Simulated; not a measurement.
Ti6O: single-point calculation

System: Ti6O (P-31m, 7 atoms in the cell).
Method: DFT PBEsol, scalar-relativistic, plane waves, PAW, no spin polarisation.

The structure derives from an entry of the Crystallography Open Database. It belongs to a series of runs on one base structure; here: strain +0.080 along x and y, -0.080 along z, atoms carried along. Figures and captions count atoms from 1; the log counts them from 0 in places.

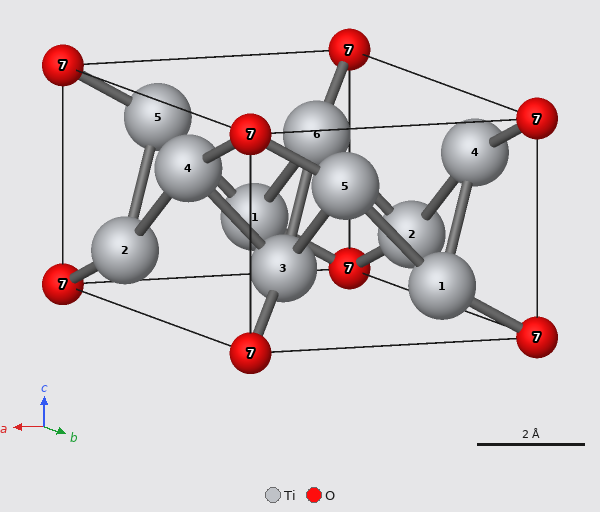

**Figure 1.** The structure (ball-and-stick view of the cell of the calculation, seen at an oblique angle; atoms are numbered from 1 in the order of the input).

Input:
```yaml
crystal:
  lattice:
    - [5.4566191913, 0.0, 0.0]
    - [-2.7283095957, 4.7255708384, 0.0]
    - [0.0, 0.0, 4.3152177033]
  atoms:
    - { symbol: Ti, position: [0.3313261834, 0.0, 0.2594789601] }
    - { symbol: Ti, position: [1.0, 0.3313261834, 0.2594789601] }
    - { symbol: Ti, position: [0.6686738166, 0.6686738166, 0.2594789601] }
    - { symbol: Ti, position: [1.0, 0.6686738166, 0.7405210399] }
    - { symbol: Ti, position: [0.6686738166, 0.0, 0.7405210399] }
    - { symbol: Ti, position: [0.3313261834, 0.3313261834, 0.7405210399] }
    - { symbol: O, position: [0.0, 0.0, 0.0] }
basis:
  ecutwfc: 420
kpoints:
  mp_grid: { grid: [12, 12, 8] }
hamiltonian:
  xc: pbesol
scf:
  occupations: { method: gaussian, width: 0.15 }
output:
  forces: true
  stress: true
  eigenvalues: true
  write_density: true
  write_potential: true
  elf: true
  volumetric_format: npy
```

Machine: 2 threads of Intel Xeon @ 2.50GHz (Skylake/Cascade Lake), 189 GiB of memory available, shared host.

Launch command:
```bash
dft run input.yaml --threads 2 --pin off --max-ram 5120MiB --backend cpu --events-out ev --progress --plain --runs-dir out
```

The program's output:
```
Engine: dft, x86_64-unknown-linux-gnu
Pseudopotentials: kind: paw
Pseudopotential: Ti, paw, valence charge 12, recommended cutoff 420 eV (normal), Ti.paw
Pseudopotential: O, paw, valence charge 6, recommended cutoff 420 eV (normal), O.paw
Functional definition: PBEsol
  exchange = pbesol_x
  correlation = pbesol_c
Crystal: 7 atoms, lattice volume = 111.271 Å³
Basis set: ecut = 420 eV, 2205 PW (Γ), exchange–correlation on 80×80×60 points (8 copies of the dense FFT grid, shifted against one another)
Bands: 47, of which v1, the nominal top of the filled ones, is band 39 counted from 1 (38 counted from 0)
Symmetry: 12 space group operations
Space group: P-31m (ITA 162), of the structure as read, at distance tolerance 4.8e-5 Å
k-points: 131 of 1152
Non-local potential: Ti, projectors of the file, l = 0: 3, l = 1: 2, l = 2: 3, l = 3: 1
Non-local potential: O, projectors of the file, l = 0: 2, l = 1: 2, l = 2: 1
PAW form: soft (Blöchl's): semilocal exchange-correlation on the pseudo side does not see the compensation charge
PAW frozen core: Ti, regenerated for the run's functional, and the local potential with it (the file was generated under x = pbe(κ = 0.804, μ = 0.2195149727645171), c = pbe(β = 0.06672455060314922))
PAW frozen core: O, regenerated for the run's functional, and the local potential with it (the file was generated under x = pbe(κ = 0.804, μ = 0.2195149727645171), c = pbe(β = 0.06672455060314922))
PAW one-centre angular grid: Ti, 590 points (default); XC on 64 Gauss nodes
PAW one-centre angular grid: O, 110 points (default); XC on 64 Gauss nodes
Initial density: superposition of atomic densities (neutral atoms: chi_scale 0, normalization atom), corrected by the library's trained network
Initial wavefunctions: pseudopotential atomic-orbital guess
Functional: x = pbesol(κ = 0.804, μ = 0.12345679012345678), c = pbesol(β = 0.046)
SCF iter   1: F=—  HF=-15406.684518 eV  |F-HF|=—  |Δ(HF+E_count)|=         —  Δρ=9.95e-3  dr2=8.55e-2  ethr=1.77e-3  ⟨swp⟩=6.7  Hψ=24162  notcnv=0
preconditioner: auto → Kerker (q_TF=auto, 2.571 Å⁻¹)  [metal: Δε(μ)=0.016 eV  Ē_g=3.477 eV  σ=0.150 eV  W_gap=0.06  n_scr=26 (ndim 8)  ℏωp=18.6 eV  f_vac=0.000  D(μ)=5.06/eV (n_scr^D=44)]
SCF iter   2: F=—  HF=-15406.661490 eV  |F-HF|=—  |Δ(HF+E_count)|=   2.30e-2  Δρ=4.52e-3  dr2=2.15e-2  ethr=1.10e-4  ⟨swp⟩=2.0  Hψ=9431  notcnv=0  defer=25
SCF iter   3: F=—  HF=-15406.655833 eV  |F-HF|=—  |Δ(HF+E_count)|=   5.66e-3  Δρ=9.38e-4  dr2=1.22e-3  ethr=2.75e-5  ⟨swp⟩=2.0  Hψ=7770  notcnv=0  defer=25
SCF iter   4: F=—  HF=-15406.655648 eV  |F-HF|=—  |Δ(HF+E_count)|=   1.84e-4  Δρ=4.11e-4  dr2=2.52e-4  ethr=1.56e-6  ⟨swp⟩=2.0  Hψ=8089  notcnv=0  defer=25
SCF iter   5: F=—  HF=-15406.655597 eV  |F-HF|=—  |Δ(HF+E_count)|=   5.11e-5  Δρ=1.30e-4  dr2=1.81e-5  ethr=3.24e-7  ⟨swp⟩=2.0  Hψ=7885  notcnv=0  defer=25
SCF iter   6: F=—  HF=-15406.655556 eV  |F-HF|=—  |Δ(HF+E_count)|=   4.13e-5  Δρ=3.08e-5  dr2=1.10e-6  ethr=2.32e-8  ⟨swp⟩=2.0  Hψ=8177  notcnv=0  defer=31
SCF iter   7: F=-15406.655556 eV  HF=-15406.655556 eV  |F-HF|=3.07e-8  |Δ(HF+E_count)|=   1.00e-7  Δρ=7.07e-6  dr2=5.87e-8  ethr=1.28e-10  ⟨swp⟩=9.9  Hψ=39866  notcnv=0
SCF 1 converged in 7 iterations: F = -15406.655556 eV  dr2 = 5.87e-8
  greatest PAW one-centre occupation: 0.999 electrons in one spin orbital (limit 2), on the Ti atom at site 5 (counted from 0), in its partial waves of l = 0
```

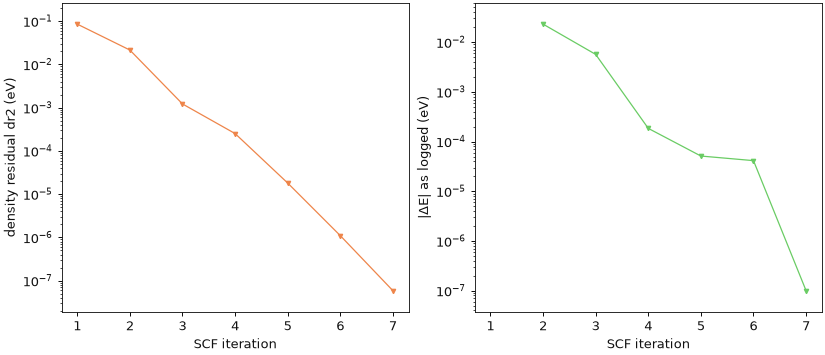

**Figure 2.** Convergence of the self-consistent field: density residual dr2 and size of the energy change against the SCF iteration. The residual falls at every step.

```
SCF converged after 7 iterations
Free energy (F): -15406.655556 eV
Harris-Foulkes:  -15406.655556 eV  (|F-HF|=3.07e-8)
Internal energy: -15406.593710 eV  (E = F + TS)
E sigma→0 (E₀):  -15406.624633 eV
Entropy (-TS):   -0.061846 eV (-8.835 meV/atom)
Fermi energy:    13.002335 eV
--- Per-component energies (eV) ---
  E_band       = -966.952150
  E_kinetic    = 1804.337981
  E_local      = -5359.319990  (includes V_loc(G=0)·N_el)
  E_nonlocal   = 103.580707
  E_hartree    = 2181.139074
  E_xc         = -651.899159
  E_vxc        = -821.083564  (∫ρ·V_xc dr)
  E_paw        = -6286.184254  (= ΣΔE_a)
  E_vpaw       = -1056.752048  (= ΣTr[D̂ρ^β])
  E_aug_tail   = 0.003026  (compensation charges beyond the density's cutoff)
  E_ewald      = -7199.122689
  E_core_change = 0.871594  (= ΣΔE_core)
  E_smearing   = -0.061846  (= −TS)
  E_closure    = -0.000000  (closes the sum)
  Σ components = -15406.655556   (vs F -15406.655556, Δ=0.00e0)
--- Forces (eV/Å), atoms counted from 1 ---
  atom   1  Ti    -0.43039713    -0.00000000    -0.54777710
  atom   2  Ti     0.21519856    -0.37273485    -0.54777710
  atom   3  Ti     0.21519856     0.37273485    -0.54777710
  atom   4  Ti    -0.21519856     0.37273485     0.54777710
  atom   5  Ti     0.43039713     0.00000000     0.54777710
  atom   6  Ti    -0.21519856    -0.37273485     0.54777710
  atom   7  O     -0.00000000     0.00000000     0.00000000
  max |Σ_I F_I| component: 1.11e-16 eV/Å
--- Stress (GPa, compression-positive) ---
      -14.922109      -0.000000       0.000000
       -0.000000     -14.922109      -0.000000
        0.000000      -0.000000       5.092443
  P = ⅓ Tr σ = -8.2506 GPa (-82.506 kbar)
--- Band table (eV; the first three rows and the last of 131) ---
  k-point 0: bands = ["-43.7210", "-43.5971", "-43.5971", "-43.5903", "-43.5903", "-43.5388", "-20.5000", "-20.2495", "-20.1354", "-20.1014", "-20.1014", "-20.0419", "-20.0419", "-20.0306", "-20.0306", "-19.9257", "-19.9257", "-19.9138", "-19.9138", "-19.9078", "-19.8018", "-19.7465", "-19.7465", "-19.6589", "-7.3341", "6.1942", "6.1942", "6.4355", "7.6829", "11.2055", "11.2055", "11.2306", "11.3443", "11.3757", "11.5933", "11.6396", "11.6396", "13.3573", "13.3573", "13.4785", "13.4785", "13.7210", "13.7363", "13.7363", "14.2147", "14.2147", "14.5461"]
  k-point 1: bands = ["-43.7145", "-43.5968", "-43.5968", "-43.5905", "-43.5905", "-43.5455", "-20.4736", "-20.2340", "-20.1764", "-20.1764", "-20.1237", "-20.0970", "-20.0970", "-19.9656", "-19.9656", "-19.9250", "-19.9071", "-19.9071", "-19.8620", "-19.8620", "-19.8141", "-19.7507", "-19.7507", "-19.6880", "-7.3288", "6.1845", "6.1845", "6.3495", "7.8902", "11.1379", "11.2940", "11.2940", "11.4272", "11.5286", "11.6357", "11.7195", "11.7195", "13.2789", "13.2789", "13.2922", "13.2922", "13.6495", "13.8959", "13.8959", "14.1078", "14.1078", "14.4770"]
  k-point 2: bands = ["-43.6961", "-43.5959", "-43.5959", "-43.5911", "-43.5911", "-43.5642", "-20.3987", "-20.2623", "-20.2623", "-20.1894", "-20.1756", "-20.1756", "-20.0906", "-19.9752", "-19.9144", "-19.9144", "-19.8626", "-19.8626", "-19.8486", "-19.7828", "-19.7828", "-19.7681", "-19.7581", "-19.7581", "-7.3160", "6.1604", "6.1604", "6.1912", "8.4111", "11.0101", "11.5388", "11.5388", "11.5577", "11.7510", "11.8091", "11.9429", "11.9429", "13.0626", "13.0626", "13.1107", "13.1107", "13.4198", "13.6160", "13.6160", "14.3128", "14.3990", "14.3990"]
  k-point 130: bands = ["-43.6591", "-43.6521", "-43.6521", "-43.5572", "-43.5572", "-43.5569", "-20.4072", "-20.2589", "-20.2589", "-20.1160", "-20.1059", "-20.1059", "-20.0104", "-20.0104", "-19.9849", "-19.9695", "-19.9693", "-19.9693", "-19.8002", "-19.7916", "-19.7916", "-19.7471", "-19.7471", "-19.7346", "-7.3113", "6.0152", "6.0152", "6.5250", "9.8174", "9.8174", "10.5007", "11.2811", "11.2811", "11.5814", "11.7546", "11.8863", "11.8863", "12.5378", "12.5378", "13.1324", "13.4005", "13.4005", "13.7116", "14.2059", "14.2059", "14.5201", "14.5201"]
```

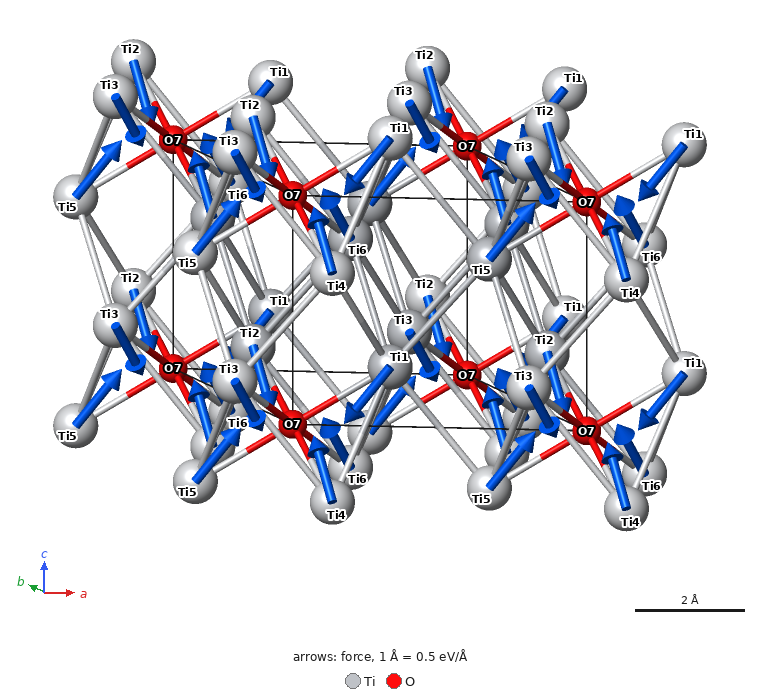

**Figure 3.** Forces on the atoms as blue arrows (ball-and-stick view of the cell of the calculation, seen slightly off an axis; neighbours outside the cell are drawn fainter; atoms are numbered from 1 in the order of the input). The largest act on all 6 Ti atoms (0.70 eV/Å). The geometry is not a stationary point of this energy.

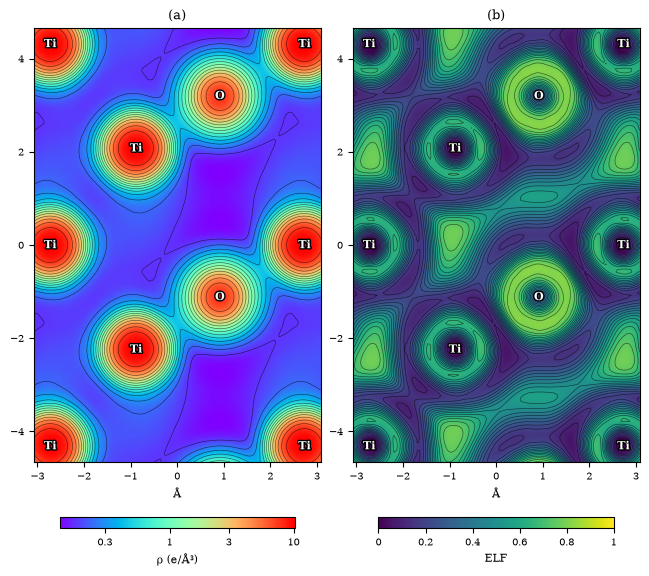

**Figure 4.** (a) valence charge density (pseudo); (b) ELF on the (100) plane of the conventional cell. The section cuts through Ti and O sites. Ti–O (2.13 Å): the density is about 0.44 e/Å³ at the midpoint; the ELF is about 0.10 at the midpoint (a polar contact without a shared pair, in a metal). Ti–Ti (2.77 Å): ρ is about 0.19 e/Å³ halfway; the ELF is about 0.15 at the midpoint (no shared electron pair). Ti–Ti (2.90 Å): ρ is about 0.18 e/Å³ halfway; the ELF is about 0.20 at the midpoint; no localised pair between them. Away from the nuclei the density in this plane falls to 0.13 e/Å³ at its lowest.The strong features right at Ti lie inside the PAW spheres (semicore, d or f shells) and say nothing about bonding. In a PAW calculation such maps are meaningful between the atoms, not at the nuclei.

Key numbers:

| quantity | value |
| --- | --- |
| outcome | converged |
| space group (tolerance 0.01 Å) | P-31m (162) |
| electrons treated | 78 |
| free energy | −15406.6556 eV |
| Fermi energy | 13.002 eV |
| gap on the k-point mesh | none (metallic) |
| pressure | −8.25 GPa |
| largest force (length of the vector) | 0.697 eV/Å |
| wall time | 77 s (CPU time 2.2 min) |
| peak memory | 0.75 GiB |
